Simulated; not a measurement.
# The series with 44 electrons, Ru to Hs⁶⁴⁺

Aim: how levels and radii change as the nucleus grows at a fixed number of electrons, each ion in its NIST ground configuration.

Method: scalar-relativistic Kohn-Sham, r2SCAN, spin-polarised, spherical densities, finite nucleus; open shells are filled with parallel spins first. Code: a radial shooting solver on a logarithmic mesh, Libxc functionals.

## 1. The system

| Item | Value |
| --- | --- |
| electrons | 44 |
| ions | Ru, Te⁸⁺, Nd¹⁶⁺, Er²⁴⁺, Os³²⁺, Po⁴⁰⁺, U⁴⁸⁺, Fm⁵⁶⁺, Hs⁶⁴⁺ |
| configuration | NIST ground configuration of each |

In the logs a row gives level, spin channel, occupation and eigenvalue; Etot, Ekin, Encl (electron-nucleus), Eh (Hartree) and Exc are energies, all in hartree; err is the last residual, it the number of iterations.

## 2. Ru, [Kr] 4d7 5s1

Settings of this run:

```text
Z 44
configuration [Kr] 4d7 5s1
relativity scalar-relativistic
functional r2scan,r2scan
spin polarised
nucleus finite rms 4.4809 fm
c 137.035999084
```

Output:

```text
1s      1   1.0000        -807.85496679
2s      1   1.0000        -116.62836452
2p      1   3.0000        -104.35224315
3s      1   1.0000         -20.73497737
3p      1   3.0000         -16.66579503
3d      1   5.0000         -10.13907810
4s      1   1.0000          -2.91665050
4p      1   3.0000          -1.79113884
4d      1   5.0000          -0.23086361
5s      1   1.0000          -0.18480860
1s      2   1.0000        -807.85491730
2s      2   1.0000        -116.60761096
2p      2   3.0000        -104.33700204
3s      2   1.0000         -20.72880690
3p      2   3.0000         -16.65743972
3d      2   5.0000         -10.12253517
4s      2   1.0000          -2.82852108
4p      2   3.0000          -1.69524953
4d      2   2.0000          -0.12705673
5s      2   0.0000          -0.10130110
Etot -4531.393704495376
Ekin 4685.947001095508
Encl -10931.253481542622
Eh 1847.8551051591633
Exc -133.94232920742527
err 7.036392688696081e-07
it 13
```

4d down is the highest filled level (-3.457 eV).

Sizes of the orbitals, from the radial functions (bohr):

```tsv
level	occupation	energy (eV)	<r>	outermost maximum (interpolated)	90 % within	nodes
4s up	1	-79.366	1.025	0.918	1.49	3
4s down	1	-76.968	1.020	0.914	1.48	3
4p up	3	-48.739	1.135	0.986	1.68	2
4p down	3	-46.130	1.128	0.982	1.67	2
4d up	5	-6.282	1.679	1.21	2.75	1
5s up	1	-5.029	3.248	2.70	4.87	4
4d down	2	-3.457	1.729	1.21	2.88	1
5s down	0	-2.757	3.651	2.87	5.64	4
```

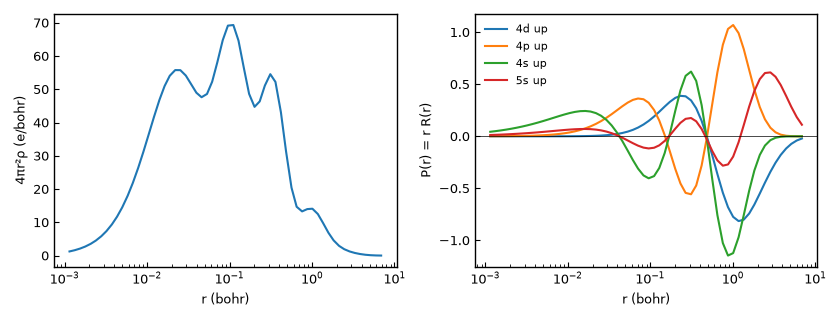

Left: shells in the radial density. Right: radial functions of the outer levels.

## 3. Te⁸⁺, [Kr] 4d8

Settings of this run:

```text
Z 52
configuration [Kr] 4d8
relativity scalar-relativistic
functional r2scan,r2scan
spin polarised
nucleus finite rms 4.7423 fm
c 137.035999084
```

Output:

```text
1s      1   1.0000       -1169.11909365
2s      1   1.0000        -183.89789665
2p      1   3.0000        -165.45441073
3s      1   1.0000         -40.54065239
3p      1   3.0000         -34.50700799
3d      1   5.0000         -25.41241336
4s      1   1.0000         -10.67422765
4p      1   3.0000          -8.75616005
4d      1   5.0000          -5.90166095
1s      2   1.0000       -1169.11919823
2s      2   1.0000        -183.85930664
2p      2   3.0000        -165.42551540
3s      2   1.0000         -40.53241713
3p      2   3.0000         -34.49441466
3d      2   5.0000         -25.38430467
4s      2   1.0000         -10.56485049
4p      2   3.0000          -8.64631591
4d      2   3.0000          -5.79436820
Etot -6777.111024815496
Ekin 7101.65377454033
Encl -16190.126020262504
Eh 2483.3834649999435
Exc -172.0222440932675
err 9.959548241339427e-07
it 12
```

Highest occupied level: 4d down at -157.67 eV.

## 4. Nd¹⁶⁺, [Kr] 4d8

Settings of this run:

```text
Z 60
configuration [Kr] 4d8
relativity scalar-relativistic
functional r2scan,r2scan
spin polarised
nucleus finite rms 4.9123 fm
c 137.035999084
```

Output:

```text
1s      1   1.0000       -1610.61212705
2s      1   1.0000        -272.32408488
2p      1   3.0000        -244.71821625
3s      1   1.0000         -69.54857002
3p      1   3.0000         -60.79688720
3d      1   5.0000         -48.69797021
4s      1   1.0000         -23.63610993
4p      1   3.0000         -20.63682871
4d      1   5.0000         -16.33638521
1s      2   1.0000       -1610.61206557
2s      2   1.0000        -272.25955535
2p      2   3.0000        -244.66905977
3s      2   1.0000         -69.53567756
3p      2   3.0000         -60.77710833
3d      2   5.0000         -48.65263162
4s      2   1.0000         -23.48357190
4p      2   3.0000         -20.48564306
4d      2   3.0000         -16.18702820
Etot -9538.05556692362
Ekin 10156.86244904844
Encl -22580.286053492502
Eh 3095.4544427096653
Exc -210.08640518922442
err 4.403078537524114e-06
it 11
```

The top filled level is 4d down, -440.47 eV.

## 5. Er²⁴⁺, [Kr] 4d8

Settings of this run:

```text
Z 68
configuration [Kr] 4d8
relativity scalar-relativistic
functional r2scan,r2scan
spin polarised
nucleus finite rms 5.2516 fm
c 137.035999084
```

Output:

```text
1s      1   1.0000       -2138.59745435
2s      1   1.0000        -383.28262566
2p      1   3.0000        -342.05946904
3s      1   1.0000        -107.66239176
3p      1   3.0000         -95.06240667
3d      1   5.0000         -79.36621852
4s      1   1.0000         -41.38789437
4p      1   3.0000         -36.92223721
4d      1   5.0000         -30.99345798
1s      2   1.0000       -2138.59728907
2s      2   1.0000        -383.19296671
2p      2   3.0000        -341.98992807
3s      2   1.0000        -107.64478036
3p      2   3.0000         -95.03587564
3d      2   5.0000         -79.30445246
4s      2   1.0000         -41.19526427
4p      2   3.0000         -36.73215380
4d      2   3.0000         -30.80339856
Etot -12839.467391813396
Ekin 13940.707767788173
Encl -30243.208874081254
Eh 3712.1659582892016
Exc -249.1322438095155
err 2.8124668667717733e-06
it 12
```

4d down is the highest filled level (-838.20 eV).

## 6. Os³²⁺, [Kr] 4d8

Settings of this run:

```text
Z 76
configuration [Kr] 4d8
relativity scalar-relativistic
functional r2scan,r2scan
spin polarised
nucleus finite rms 5.4126 fm
c 137.035999084
```

Output:

```text
1s      1   1.0000       -2762.16844238
2s      1   1.0000        -519.41749903
2p      1   3.0000        -458.02301114
3s      1   1.0000        -155.56608236
3p      1   3.0000        -137.43811221
3d      1   5.0000        -117.35139997
4s      1   1.0000         -64.14638058
4p      1   3.0000         -57.63756330
4d      1   5.0000         -49.81039183
1s      2   1.0000       -2762.16820990
2s      2   1.0000        -519.30395019
2p      2   3.0000        -457.93307233
3s      2   1.0000        -155.54366935
3p      2   3.0000        -137.40511251
3d      2   5.0000        -117.27373365
4s      2   1.0000         -63.91407360
4p      2   3.0000         -57.40923060
4d      2   3.0000         -49.57994512
Etot -16716.490512176915
Ekin 18582.079075663274
Encl -39349.43674898424
Eh 4340.480900340488
Exc -289.6137391964377
err 5.340284447276041e-06
it 11
```

Highest occupied level: 4d down at -1349.1 eV.

## 7. Po⁴⁰⁺, [Kr] 4d8

Settings of this run:

```text
Z 84
configuration [Kr] 4d8
relativity scalar-relativistic
functional r2scan,r2scan
spin polarised
nucleus finite rms 5.5628 fm
c 137.035999084
```

Output:

```text
1s      1   1.0000       -3493.61431988
2s      1   1.0000        -684.47154903
2p      1   3.0000        -593.33490247
3s      1   1.0000        -214.31671134
3p      1   3.0000        -188.18504444
3d      1   5.0000        -162.66969230
4s      1   1.0000         -92.29770709
4p      1   3.0000         -82.88732972
4d      1   5.0000         -72.79075665
1s      2   1.0000       -3493.61404939
2s      2   1.0000        -684.33577000
2p      2   3.0000        -593.22458446
3s      2   1.0000        -214.28930848
3p      2   3.0000        -188.14585393
3d      2   5.0000        -162.57656852
4s      2   1.0000         -92.02504648
4p      2   3.0000         -82.62061042
4d      2   3.0000         -72.51985176
Etot -21215.61589678734
Ekin 24266.99132843912
Encl -50135.9773903794
Eh 4985.367325506013
Exc -331.9971603530748
err 7.622855445762582e-06
it 10
```

The top filled level is 4d down, -1973.4 eV.

## 8. U⁴⁸⁺, [Kr] 4d8

Settings of this run:

```text
Z 92
configuration [Kr] 4d8
relativity scalar-relativistic
functional r2scan,r2scan
spin polarised
nucleus finite rms 5.8571 fm
c 137.035999084
```

Output:

```text
1s      1   1.0000       -4349.59110287
2s      1   1.0000        -883.69808981
2p      1   3.0000        -748.86946785
3s      1   1.0000        -285.41738280
3p      1   3.0000        -247.64752695
3d      1   5.0000        -215.37217333
4s      1   1.0000        -126.39947192
4p      1   3.0000        -112.82065709
4d      1   5.0000         -99.96550694
1s      2   1.0000       -4349.59081945
2s      2   1.0000        -883.54228454
2p      2   3.0000        -748.73881785
3s      2   1.0000        -285.38442061
3p      2   3.0000        -247.60248404
3d      2   5.0000        -215.26405049
4s      2   1.0000        -126.08539389
4p      2   3.0000        -112.51492390
4d      2   3.0000         -99.65381463
Etot -26398.402922202415
Ekin 31269.24721764644
Encl -62942.47593999046
Eh 5651.68885632825
Exc -376.8630561866488
err 5.651569676995548e-06
it 10
```

Highest occupied level: 4d down at -2711.7 eV.

## 9. Fm⁵⁶⁺, [Kr] 4d8

Settings of this run:

```text
Z 100
configuration [Kr] 4d8
relativity scalar-relativistic
functional r2scan,r2scan
spin polarised
nucleus finite rms 5.8852 fm
c 137.035999084
```

Output:

```text
1s      1   1.0000       -5354.53067470
2s      1   1.0000       -1124.85678995
2p      1   3.0000        -925.63996254
3s      1   1.0000        -371.06387222
3p      1   3.0000        -316.24316175
3d      1   5.0000        -275.52839752
4s      1   1.0000        -167.25736259
4p      1   3.0000        -147.62339555
4d      1   5.0000        -131.38128597
1s      2   1.0000       -5354.53040005
2s      2   1.0000       -1124.68396713
2p      2   3.0000        -925.48908519
3s      2   1.0000        -371.02394294
3p      2   3.0000        -316.19272729
3d      2   5.0000        -275.40582892
4s      2   1.0000        -166.90103641
4p      2   3.0000        -147.27760446
4d      2   3.0000        -131.02819892
Etot -32351.458954228663
Ekin 40029.17945533011
Encl -78300.79060951833
Eh 6345.198720678365
Exc -425.04652071881
err 8.923392367270724e-06
it 9
```

Highest occupied level: 4d down at -3565.5 eV.

## 10. Hs⁶⁴⁺, [Kr] 4d8

Settings of this run:

```text
Z 108
configuration [Kr] 4d8
relativity scalar-relativistic
functional r2scan,r2scan
spin polarised
nucleus finite rms 5.9666 fm
c 137.035999084
```

Output:

```text
1s      1   1.0000       -6542.55761651
2s      1   1.0000       -1419.29772855
2p      1   3.0000       -1124.81379031
3s      1   1.0000        -474.42593488
3p      1   3.0000        -394.46761626
3d      1   5.0000        -343.22189190
4s      1   1.0000        -216.01818771
4p      1   3.0000        -187.51872574
4d      1   5.0000        -167.09662341
1s      2   1.0000       -6542.55736355
2s      2   1.0000       -1419.11199721
2p      2   3.0000       -1124.64291603
3s      2   1.0000        -474.37610610
3p      2   3.0000        -394.41243567
3d      2   5.0000        -343.08559982
4s      2   1.0000        -215.61997154
4p      2   3.0000        -187.13136808
4d      2   3.0000        -166.70115700
Etot -39193.71476688041
Ekin 51243.10585695917
Encl -97032.12476762265
Eh 7073.067273085757
Exc -477.76312930268625
err 4.453954491437299e-06
it 10
```

4d down is the highest filled level (-4536.2 eV).

## 11. Results

```tsv
ion	E (hartree)	ε(4s down) (eV)	ε(4p up) (eV)	ε(4p down) (eV)	ε(4d up) (eV)	ε(4d down) (eV)	<r>(4d down) (bohr)
Ru	-4531.39370	-76.968	-48.739	-46.130	-6.282	-3.457	1.729
Te⁸⁺	-6777.11102	-287.48	-238.27	-235.28	-160.59	-157.67	0.9007
Nd¹⁶⁺	-9538.0556	-639.02	-561.56	-557.44	-444.54	-440.47	0.6474
Er²⁴⁺	-12839.4674	-1121.0	-1004.7	-999.53	-843.37	-838.20	0.5108
Os³²⁺	-16716.4905	-1739.2	-1568.4	-1562.2	-1355.4	-1349.1	0.4230
Po⁴⁰⁺	-21215.6159	-2504.1	-2255.5	-2248.2	-1980.7	-1973.4	0.3612
U⁴⁸⁺	-26398.4029	-3431.0	-3070.0	-3061.7	-2720.2	-2711.7	0.3151
Fm⁵⁶⁺	-32351.4590	-4541.6	-4017.0	-4007.6	-3575.1	-3565.5	0.2792
Hs⁶⁴⁺	-39193.7148	-5867.3	-5102.6	-5092.1	-4546.9	-4536.2	0.2505
```

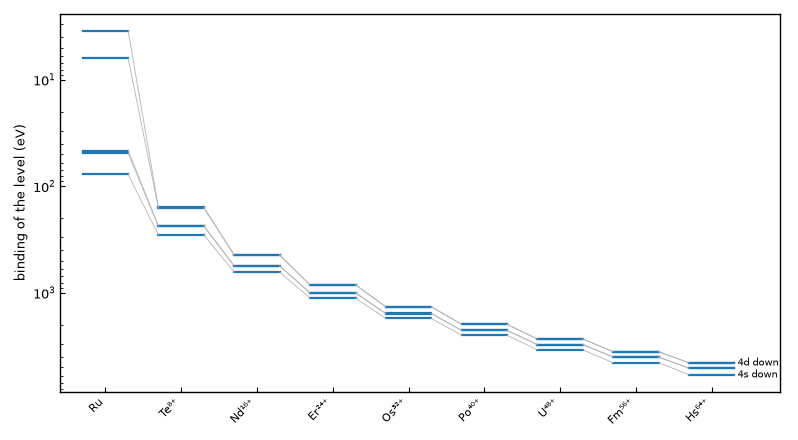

The outer levels along the series, on a logarithmic scale; empty levels red.

In words: Between Ru and Hs⁶⁴⁺, 4d down binds 1312 times more strongly and its mean radius falls by a factor 6.90. The order of these tabulated levels, which need not hold every outer shell, does not change along the series.

Timing: 9 timed runs behind this took 0.14 to 0.19 s of wall time each (median 0.15 s), on one thread (processor not recorded).
